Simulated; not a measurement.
# Angle-resolved view of monolayer ZnBr2, part 2 of 4

How far below the vacuum do the levels of monolayer ZnBr2 lie, and where along the normal do they sit?

DFT, r2SCAN, plane-wave PAW, default files, scalar-relativistic.

So far: Starting point; The crystal that the slab is cut from.

## (3) Relaxing the atoms

System of this step: ZnBr2. The cell holds 3 atoms: 2 Br and 1 Zn. Cell: a = 3.817 Å, b = 3.817 Å, c = 17.899 Å, α = 90.0°, β = 90.0°, γ = 68.2°. It derives from ZnBr2. How the cell was made: sheets cut from a layered crystal; 1 sheet. Regions: L1, 1 atom (1 Br); L2, 1 atom (1 Zn); L3, 1 atom (1 Br). Vacuum lies along c.

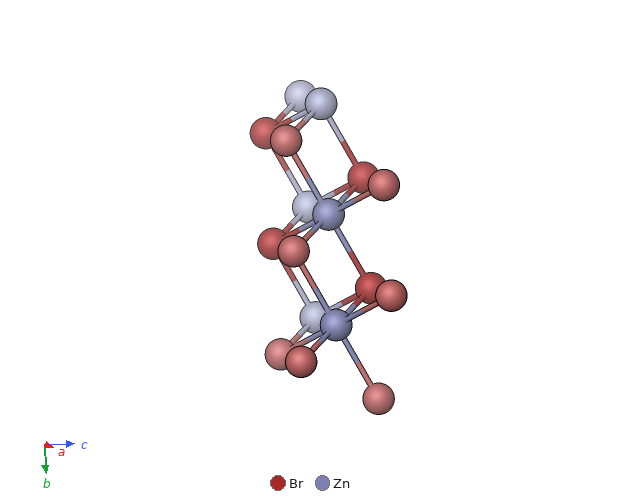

The cell of this step (bromine red, zinc blue). 1×2×1 cells are drawn. Some periodic images of atoms are drawn too.

Levels and vacuum steps follow bond lengths, so the atoms are relaxed first. A dispersion term is on.

Input file input.yaml:

```yaml
crystal:
  lattice:
    - [3.817125473, 0.0, 0.0]
    - [1.416430468, 3.544597524, 0.0]
    - [0.0, 0.0, 17.8991537227]
  atoms:
    - { symbol: Br, position: [0.496203578, 0.496203578, 0.580985776] }
    - { symbol: Zn, position: [0.803720613, 0.803720613, 0.5] }
    - { symbol: Br, position: [0.111237648, 0.111237648, 0.419014224] }
kpoints:
  mp_grid: { grid: [6, 6, 1] }
scf:
  occupations: { method: fermi_dirac, width: 0.02 }
  n_extra_bands: 8
hamiltonian:
  xc: r2scan
  pseudopotentials: { kind: paw }
  dispersion: d3bj
output:
  forces: true
  write_potential: true
  volumetric_format: []
relax:
  f_tol: 0.03
  max_steps: 45
  cell: { fix: [c, alpha, beta] }
```

Launch:

```
$ dft run input.yaml --threads 2 --pin off --max-ram 4096MiB --backend cpu --events-out ev --progress --plain --runs-dir out
```

Numbers of over 12 decimals in the logs are rounded to 6 here.

The log of the run:

```text
Warning: the engine holds no damping parameters fitted to this dispersion correction and functional, so the run takes those fitted to r2scan beside the three-body term, which d3bj leaves out (hamiltonian.dispersion, under Limitations)
[...]
Crystal: 3 atoms, lattice volume = 242.179 Å³
Basis set: ecut = 500 eV, 6093 PW (Γ), exchange–correlation on 120×120×540 points (64 copies of the dense FFT grid, shifted against one another)
Bands: 21, of which v1, the nominal top of the filled ones, is band 13 counted from 1 (12 counted from 0)
Symmetry: 4 space group operations
[...]
k-points: 13 of 36
[...]
SCF iter   1: F=—  HF=-8914.386282 eV  |F-HF|=—  |Δ(HF+E_count)|=         —  Δρ=5.99e-3  dr2=4.82e-2  dr2_τ=6.82e-3  ethr=1.77e-3  ⟨swp⟩=8.5  Hψ=1912  notcnv=0  defer=1
[...]
SCF iter   7: F=-8914.385449 eV  HF=-8914.385449 eV  |F-HF|=5.15e-9  |Δ(HF+E_count)|=   6.54e-7  Δρ=2.84e-6  dr2=2.46e-8  dr2_τ=1.64e-9  ethr=3.85e-10  ⟨swp⟩=11.5  Hψ=1968  notcnv=0
SCF 1 converged in 7 iterations: F = -8914.385449 eV  dr2 = 2.46e-8
[...]
relax step   1: F+E_penalty+E_count = -8914.38544860 eV  Δ(F+E_penalty+E_count) = +0.000e0 eV  max|allowed force component| = 1.169e-1 eV/Å  Δτ_max = 0.0000 Å  P = -0.685 GPa  Ω = 242.179 Å³  fix = [c, alpha, beta]  reactions: c -0.228 GPa; alpha -0.053, beta -0.053 GPa/rad  (7 SCF iters, dr2 threshold 1.00e-7 eV, accepted)
Crystal: 3 atoms, lattice volume = 230.710 Å³
Basis set: ecut = 500 eV, 5877 PW (Γ), exchange–correlation on 120×120×540 points (64 copies of the dense FFT grid, shifted against one another)
[...]
iter 1 solved again at ethr=1.40e-5 eV; its pass at ethr=3.10e-3 eV (dr2=3.63e-3 eV) is discarded
[...]
SCF iter   7: F=-8914.443056 eV  HF=-8914.443056 eV  |F-HF|=2.96e-10  |Δ(HF+E_count)|=   7.78e-8  Δρ=2.06e-6  dr2=1.50e-8  dr2_τ=2.43e-10  ethr=1.15e-9  ⟨swp⟩=11.0  Hψ=1929  notcnv=0
SCF 2 converged in 7 iterations: F = -8914.443056 eV  dr2 = 1.50e-8
relax step   2: F+E_penalty+E_count = -8914.44305646 eV  Δ(F+E_penalty+E_count) = -5.761e-2 eV  max|allowed force component| = 9.300e-2 eV/Å  Δτ_max = 0.0068 Å  P = -0.128 GPa  Ω = 230.710 Å³  energy of the carried Pulay correction = +7.863e-4 eV  fix = [c, alpha, beta]  reactions: c +0.185 GPa; alpha +0.123, beta +0.123 GPa/rad  (7 SCF iters, dr2 threshold 3.00e-7 eV, accepted)
Crystal: 3 atoms, lattice volume = 217.097 Å³
Basis set: ecut = 500 eV, 5553 PW (Γ), exchange–correlation on 120×120×540 points (64 copies of the dense FFT grid, shifted against one another)
[...]
SCF iter   7: F=-8914.481569 eV  HF=-8914.481569 eV  |F-HF|=4.13e-10  |Δ(HF+E_count)|=   3.24e-8  Δρ=6.21e-6  dr2=5.66e-8  dr2_τ=3.45e-9  ethr=1.15e-9  ⟨swp⟩=13.4  Hψ=2267  notcnv=0
SCF 3 converged in 7 iterations: F = -8914.481569 eV  dr2 = 5.66e-8
  Residual-converged pass: ⟨swp⟩=1.0  Hψ=325  notcnv=0  max |occ|·‖R‖ = 7.0e-9 eV (tolerance 1.0e-8 eV)  dr2=5.66e-8  dr2_τ=3.45e-9  dr2_onsite=8.36e-9  max |Δocc| = 0.0e0
relax step   3: F+E_penalty+E_count = -8914.48156945 eV  Δ(F+E_penalty+E_count) = -3.851e-2 eV  max|allowed force component| = 1.093e-1 eV/Å  Δτ_max = 0.0629 Å  P = +0.034 GPa  Ω = 217.097 Å³  energy of the carried Pulay correction = +1.771e-3 eV  fix = [c, alpha, beta]  reactions: c -0.244 GPa; alpha +0.174, beta +0.174 GPa/rad  (7 SCF iters, dr2 threshold 3.00e-7 eV, accepted)
[...]
relax step   4: F+E_penalty+E_count = -8914.53519172 eV  Δ(F+E_penalty+E_count) = -5.362e-2 eV  max|allowed force component| = 1.045e-2 eV/Å  Δτ_max = 0.1439 Å  P = +0.005 GPa  Ω = 216.417 Å³  energy of the carried Pulay correction = +1.821e-3 eV  fix = [c, alpha, beta]  reactions: c +0.017 GPa; alpha +0.016, beta +0.016 GPa/rad  (7 SCF iters, dr2 threshold 3.00e-7 eV, accepted)
[...]
relax step   5: F+E_penalty+E_count = -8914.53516947 eV  Δ(F+E_penalty+E_count) = +2.224e-5 eV  max|allowed force component| = 1.184e-2 eV/Å  Δτ_max = 0.0134 Å  P = +0.002 GPa  Ω = 216.430 Å³  energy of the carried Pulay correction = +1.820e-3 eV  fix = [c, alpha, beta]  reactions: c +0.013 GPa; alpha -0.018, beta -0.018 GPa/rad  (9 SCF iters, accepted)
[...]
SCF iter   1: F=—  HF=-8914.533794 eV  |F-HF|=—  |Δ(HF+E_count)|=         —  Δρ=8.29e-5  dr2=1.38e-6  dr2_τ=5.62e-6  ethr=7.50e-6  ⟨swp⟩=3.0  Hψ=2547  notcnv=0
eigensolver tolerance schedule: the retry pair's looser diagonalisation over-reported the residual by 1407.77 of it (diagonalisation noise at an unbounded share of the residual, at the tolerance the schedule requests for it); recorded, not acted on — ethr = c·dr2/N_el stays at c = 1.0e-1
[...]
SCF iter   2: F=—  HF=-8914.534035 eV  |F-HF|=—  |Δ(HF+E_count)|=   2.41e-4  Δρ=4.56e-5  dr2=6.99e-7  dr2_τ=1.43e-6  ethr=5.32e-9  ⟨swp⟩=3.5  Hψ=838  notcnv=0
[...]
SCF iter  10: F=-8914.534185 eV  HF=-8914.534185 eV  |F-HF|=7.28e-12  |Δ(HF+E_count)|=  7.28e-11  Δρ=2.01e-9  dr2=4.41e-14  dr2_τ=3.72e-16  ethr=1.00e-12  ⟨swp⟩=5.4  Hψ=1170  notcnv=0
SCF 6 converged in 10 iterations: F = -8914.534185 eV  dr2 = 4.41e-14
relax step   6: F+E_penalty+E_count = -8914.53418505 eV  Δ(F+E_penalty+E_count) = +9.844e-4 eV  max|allowed force component| = 1.183e-2 eV/Å  Δτ_max = 0.0000 Å  P = -0.002 GPa  Ω = 216.430 Å³  fix = [c, alpha, beta]  reactions: c +0.011 GPa; alpha -0.018, beta -0.018 GPa/rad  stress off target by 4.49e-2 GPa on what of the cell is left free  SCF on the basis re-selected at this cell (its energy is not comparable with the rows above)  (10 SCF iters)
basis re-selected at this cell: Δ(F+E_penalty+E_count) = +9.844e-4 eV, ΔP = -0.004 GPa vs the last step (what re-selecting the basis moved, of the pressure what is left beyond the Pulay correction that the steps carried, after the strain that the cell walked since its last selection, with what the two solves' SCF thresholds leave and, on support functions, any second-order correction that the steps lacked; it is no m [...]
WARN: The output density's exchange-correlation potential varies sharply where the density is thin. Do not read a vacuum level from v_tot or v_xc, or from such a field of the output density. On a cell that repeats whose density bears no net charge and no dipole along the vacuum's axis use v_es (v_loc + v_h of the components); under efield.dipole_correction with no amplitude use v_es + v_field, which holds any externa [...]
SCF converged after 10 iterations
an eigenvalue changed by more than its tolerance at an iteration that met the thresholds in force, so the SCF went on 2 times, its first undamped step at iteration 9: the last check found none over its tolerance
Free energy (F): -8914.534185 eV
[...]
Internal energy: -8914.534185 eV  (E = F + TS)
E sigma→0 (E₀):  -8914.534185 eV
Fermi energy:    -1.617621 eV
[...]
--- Forces (eV/Å), atoms counted from 1 ---
  atom   1  Br     0.01182636     0.00800979     0.00689476
  atom   2  Zn     0.00000000     0.00000000     0.00000000
  atom   3  Br    -0.01182636    -0.00800979    -0.00689476
  max |Σ_I F_I| component: 0.00e0 eV/Å
--- Stress (GPa, compression-positive) ---
        0.006063       0.034488       0.025839
        0.034488      -0.021500       0.017500
        0.025839       0.017500       0.010735
  P = ⅓ Tr σ = -0.0016 GPa (-0.016 kbar)
--- Band table (eV; the first three rows and the last of 13) ---
  k-point 0: bands = [... 9 lower, -3.9919, -3.9550, -3.6914, -3.6835, 0.7203, 2.6355, 3.6808, 3.8812, ... 4 higher]
  k-point 1: bands = [... 9 lower, -4.4409, -4.4080, -4.3818, -3.6673, 1.3894, 3.3748, 3.9742, 4.1917, ... 4 higher]
  k-point 2: bands = [... 9 lower, -5.3268, -4.9880, -4.1928, -3.7915, 0.9256, 3.4950, 4.6995, 5.1303, ... 4 higher]
  k-point 12: bands = [... 9 lower, -5.3538, -5.2843, -4.1520, -3.8843, 0.4070, 3.3971, 4.8145, 5.0318, ... 4 higher]
--- Relaxed structure (5 steps of the walk, 5 accepted, 1 SCFs on fresh bases) ---
  F+E_penalty+E_count = -8914.53418505 eV   max|allowed force component| = 1.183e-2 eV/Å   (the final SCF, on the basis selected at the relaxed cell)
  cell:  # Å, volume = 216.4297 Å³
    - [3.724109, 0.261789, 0]
    - [1.625013, 3.361079, 0]
    - [0, 0, 17.8991537227]
  atoms:
    - { symbol: Br, position: [0.469286, 0.469286, 0.582448] }
    - { symbol: Zn, position: [0.803721, 0.803721, 0.500000] }
    - { symbol: Br, position: [0.138155, 0.138155, 0.417552] }
```

Wall time 44 s (2 threads of Arm Neoverse V2, shared host); peak memory 1 GiB; 87 s of CPU time.

Relaxation path:

```
step  energy less that of the first step (eV)  largest force component (eV/Å)  pressure (GPa)  volume (Å³)
   1                                   0.0000                          0.1169           -0.68       242.18
   2                                  -0.0576                          0.0930           -0.13       230.71
   3                                  -0.0961                          0.1093            0.03       217.10
   4                                  -0.1497                          0.0105            0.01       216.42
   5                                  -0.1497                          0.0118            0.00       216.43
  6*                                  -0.1487                          0.0118            0.00       216.43
```

Relaxation steps marked * repeat the geometry before them on a plane-wave basis chosen anew for their cell, so energy and pressure can jump there.

Forces are held to the 4 operations that the run works with; a distortion that breaks them can't arise in this run.

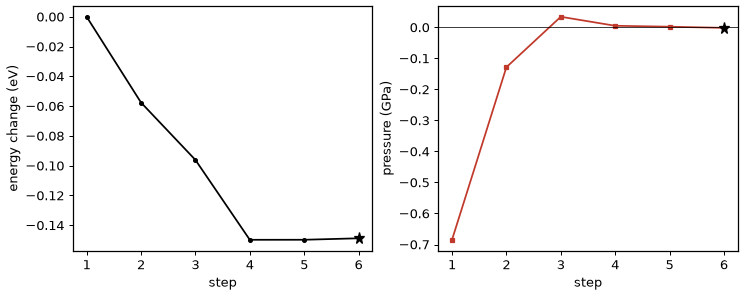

Energy and pressure along the relaxation. Stars mark steps on a basis chosen anew.

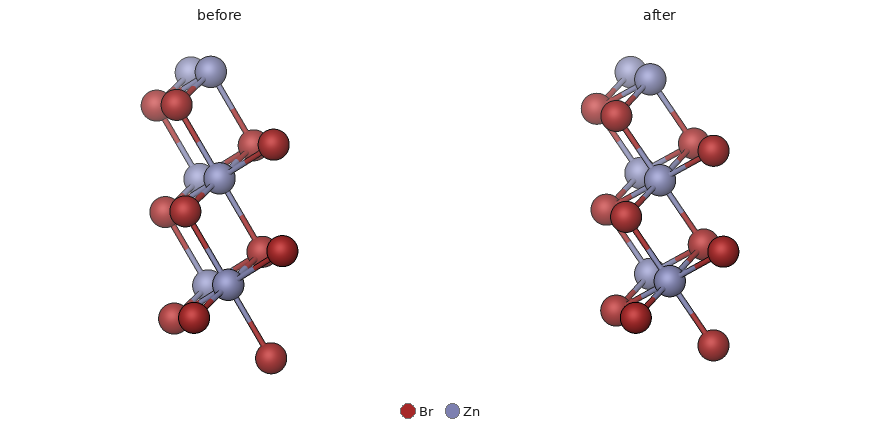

The structure before and after the relaxation, drawn at the same scale.

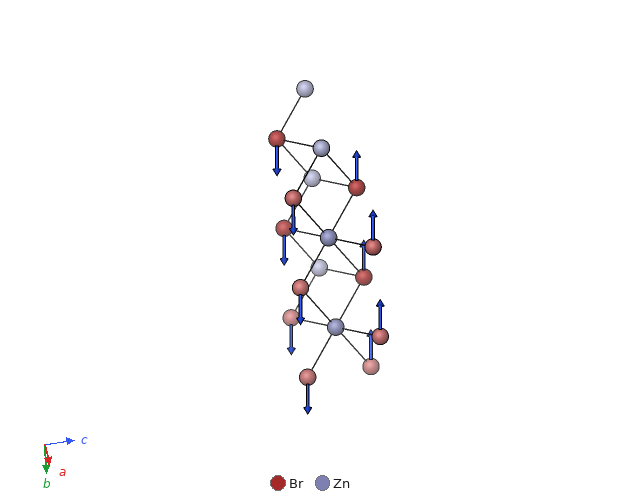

Displacements in the relaxation, exaggerated, measured against the changing cell; the longest in the cell stands for 0.18 Å. 1×2×1 cells are drawn. Some periodic images of atoms are drawn too.

```
cell as run  before  after   change
      a (Å)   3.817  3.733   -2.2 %
      b (Å)   3.817  3.733   -2.2 %
      γ (°)   68.22  60.18  -11.8 %
```

The atoms that moved most (Å, along periodic axes as changes of fractional coordinates times the final cell, across vacuum about the mean position):

```
atom      dx      dy      dz  length
 Br3   0.144   0.098  -0.026   0.176
 Br1  -0.144  -0.098   0.026   0.176
```

The relaxed structure:

```xyz
3
Lattice="3.7241 0.2618 0.0000 1.6250 3.3611 0.0000 0.0000 0.0000 17.8992" Properties=species:S:1:pos:R:3
Br    2.5103    1.7002   10.4253
Zn    4.2992    2.9118    8.9496
Br    0.7390    0.5005    7.4738
```

Numbers from this step:

```
free energy                                                         : -8914.5342 eV
Fermi energy                                                        : -1.618 eV
pressure                                                            : -0.001567 GPa
gap on the k-mesh                                                   : 4.074 eV
ionisation potential, upper face                                    : 7.366 eV
upper vacuum level less the lowest empty level (Kohn–Sham affinity) : 3.291 eV
ionisation potential, lower face                                    : 7.366 eV
```

The relaxation ends with a largest force component of 0.012 eV/Å.

## (4) Layer-resolved bands, DOS and potential

The main run: bands along the zone's path, the projected DOS and the planar potential.

Input file input.yaml:

```yaml
crystal:
  lattice:
    - [3.724108952, 0.2617888849, 0.0]
    - [1.6250127649, 3.3610793535, 0.0]
    - [0.0, 0.0, 17.8991537227]
  atoms:
    - { symbol: Br, position: [0.4692864913, 0.4692864913, 0.5824484539] }
    - { symbol: Zn, position: [0.803720613, 0.803720613, 0.5] }
    - { symbol: Br, position: [0.1381547347, 0.1381547347, 0.4175515461] }
kpoints:
  mp_grid: { grid: [8, 8, 1] }
scf:
  occupations: { method: fermi_dirac, width: 0.02 }
  n_extra_bands: 8
hamiltonian:
  xc: r2scan
  pseudopotentials: { kind: paw }
output:
  forces: true
  write_potential: true
  volumetric_format: []
  efg: { contact_densities: true }
  dos:
    projected: true
    de: 0.05
    e_range: [-30, 12]
    method: { smearing: { sigma: 0.12, scheme: gaussian } }
  eigenstates:
    kpoints:
      - [0.5, 0.0, 0.0]
      - [0.45833333, 0.0, 0.0]
      - [0.41666667, 0.0, 0.0]
      - [0.375, 0.0, 0.0]
      - [0.33333333, 0.0, 0.0]
      - [0.29166667, 0.0, 0.0]
      # [... 38 more points ...]
      - [0.04545455, -0.04545455, 0.0]
      - [0.02272727, -0.02272727, 0.0]
    e_range: [-8.0, 6.0]
    unfold:
      supercell_matrix: [[1, 0, 0], [0, 1, 0], [0, 0, 1]]
      layers:
        axis: 3
        edges: [0.19554, 0.439261, 0.459507, 0.540493, 0.560739, 0.80446]
```

The log of the run:

```text
[...]
Crystal: 3 atoms, lattice volume = 216.430 Å³
Basis set: ecut = 500 eV, 5481 PW (Γ), exchange–correlation on 120×120×540 points (64 copies of the dense FFT grid, shifted against one another)
Bands: 21, of which v1, the nominal top of the filled ones, is band 13 counted from 1 (12 counted from 0)
Symmetry: 4 space group operations
[...]
k-points: 21 of 64
[...]
SCF iter   1: F=—  HF=-8914.282561 eV  |F-HF|=—  |Δ(HF+E_count)|=         —  Δρ=6.22e-3  dr2=4.71e-2  dr2_τ=6.62e-3  ethr=1.77e-3  ⟨swp⟩=9.3  Hψ=3104  notcnv=0  defer=1
[...]
SCF iter   7: F=-8914.285450 eV  HF=-8914.285450 eV  |F-HF|=3.00e-9  |Δ(HF+E_count)|=   5.96e-8  Δρ=3.49e-6  dr2=2.25e-8  dr2_τ=1.16e-9  ethr=3.85e-10  ⟨swp⟩=18.0  Hψ=4086  notcnv=0
SCF 1 converged in 7 iterations: F = -8914.285450 eV  dr2 = 2.25e-8
[...]
NSCF: frozen V_eff on 46 k-points
[...]
SCF converged after 7 iterations
Free energy (F): -8914.285450 eV
[...]
Internal energy: -8914.285450 eV  (E = F + TS)
E sigma→0 (E₀):  -8914.285450 eV
Fermi energy:    -1.612725 eV
[...]
--- Forces (eV/Å), atoms counted from 1 ---
  atom   1  Br     0.01183309     0.00801435     0.02520264
  atom   2  Zn     0.00000000    -0.00000000     0.00000000
  atom   3  Br    -0.01183309    -0.00801435    -0.02520264
  max |Σ_I F_I| component: 3.47e-18 eV/Å
[...]
atom   1  Br V_zz =    -4.866132   η = 0.1466   by run symmetry: allowed
            electrostatic potential = -4898.817807 V   contact ρ = 293002.056969 e/Å³
  atom   2  Zn V_zz =    -0.133212   η = 0.8974   by run symmetry: allowed
            electrostatic potential = -3932.951508 V   contact ρ = 166435.553023 e/Å³
  atom   3  Br V_zz =    -4.866132   η = 0.1466   by run symmetry: allowed
            electrostatic potential = -4898.817807 V   contact ρ = 293002.056969 e/Å³
--- Band table (eV; the first three rows and the last of 21) ---
  k-point 0: bands = [... 9 lower, -3.9924, -3.9555, -3.6920, -3.6840, 0.7200, 2.6351, 3.6868, 3.8828, ... 4 higher]
  k-point 1: bands = [... 9 lower, -4.4518, -4.2326, -4.1440, -3.6570, 1.2060, 3.2682, 3.7784, 4.0575, ... 4 higher]
  k-point 2: bands = [... 9 lower, -5.0026, -4.7038, -4.2920, -3.7227, 1.3404, 3.4066, 4.4730, 4.5832, ... 4 higher]
  k-point 20: bands = [... 9 lower, -5.3542, -5.2848, -4.1525, -3.8849, 0.4067, 3.3967, 4.8142, 5.0316, ... 4 higher]
```

Wall time 16 s (2 threads); peak memory 0.99 GiB; 32 s of CPU time.

Numbers from this step:

| Item | Value |
| --- | --- |
| free energy | -8914.2855 eV |
| Fermi energy | -1.613 eV |
| gap on the k-mesh | 4.064 eV |
| share of occupied states in no projected shell | 0.0077 of the occupied states in the window |
| ionisation potential, upper face | 7.356 eV |
| upper vacuum level less the lowest empty level (Kohn–Sham affinity) | 3.292 eV |
| ionisation potential, lower face | 7.356 eV |

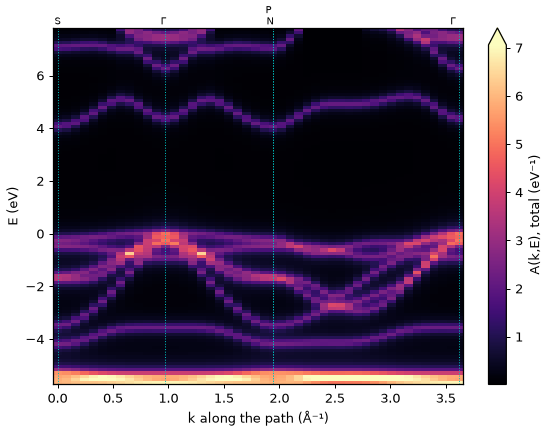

A(k,E), total over k along the path and E. Zero: valence-band maximum.

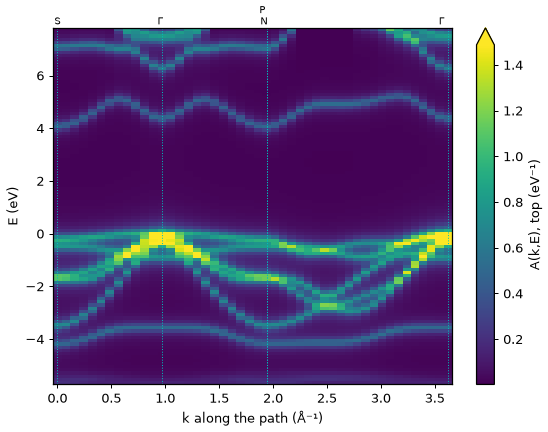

A(k,E), top over k along the path and E. Zero: valence-band maximum.

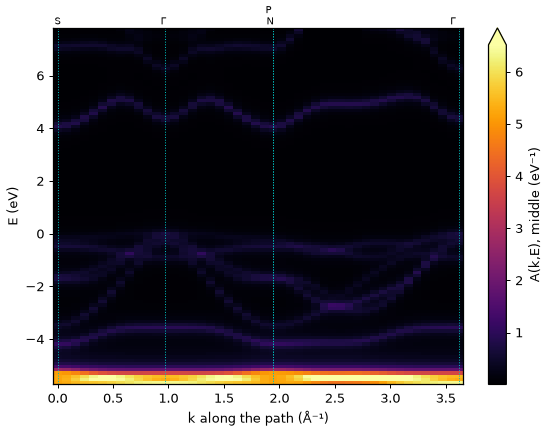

A(k,E), middle over k along the path and E. Zero: valence-band maximum.

(Continued in part 3 of 4.)

[Logs are printed without paths, hosts, clocks, repeated set-up lines and the standing remarks that a program may print on its own settings, such as how far it seeks lower states.]

[Hosts, paths, dates, database ids (printed as entryN), source tags and the programs' standing remarks are cut or masked in the printed files.]

[Maps of the electrostatic potential energy from the program leave out the sawtooth potential of an applied field or a dipole correction, so their vacuum need not be flat; work functions include it.]
